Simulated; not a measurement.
# ZnS: X-ray emission and the states behind it

ZnS, hexagonal, space group P6₃mc (No. 186), a = 3.824 Å and c = 31.200 Å. Computed with PBEsol (a plane-wave cutoff of 420 eV and 6 × 6 × 1 k-points); the density of states was taken on 12 × 12 × 2 k-points. Each emission line was made from the density of states around the emitting atom, broadened by 0.5 eV (Gaussian, full width), by the core hole's lifetime and by 0.05 eV more for each eV of depth, for the lifetime of the hole that is left in the band, without transition matrix elements; energies count from the valence-band top, not from the core level.

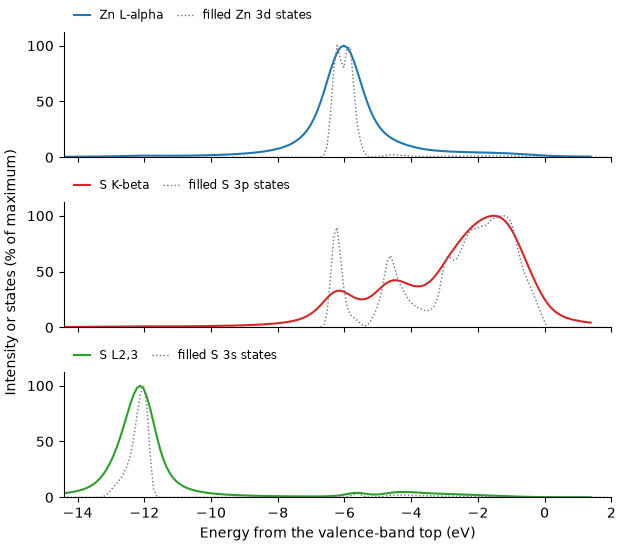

Maxima of at least 15 % of a line's height: Zn L-alpha at −6.0 eV; S K-beta at −6.1 eV (33 %), −4.5 eV (42 %) and −1.5 eV (100 %); S L2,3 at −12.1 eV. Each line shows only some of the states around its own atom: Zn L-alpha the d states of Zn; S K-beta the p states of S; S L2,3 the s and d states of S (this run's projection holds S 3s alone).

With PBEsol, a closed shell like Zn 3d comes out too close to the valence-band top. This is not the usual form of ZnS, which has the space group F4̄3m.

Cost of the run (SCF, bands and DOS, PBEsol, ZnS, 20 atoms, k-mesh 6×6×1, cutoff 420 eV, dense mesh 12×12×2): 2 min of wall time on 4 threads of Intel Xeon Platinum 8559C (Emerald Rapids), shared host.
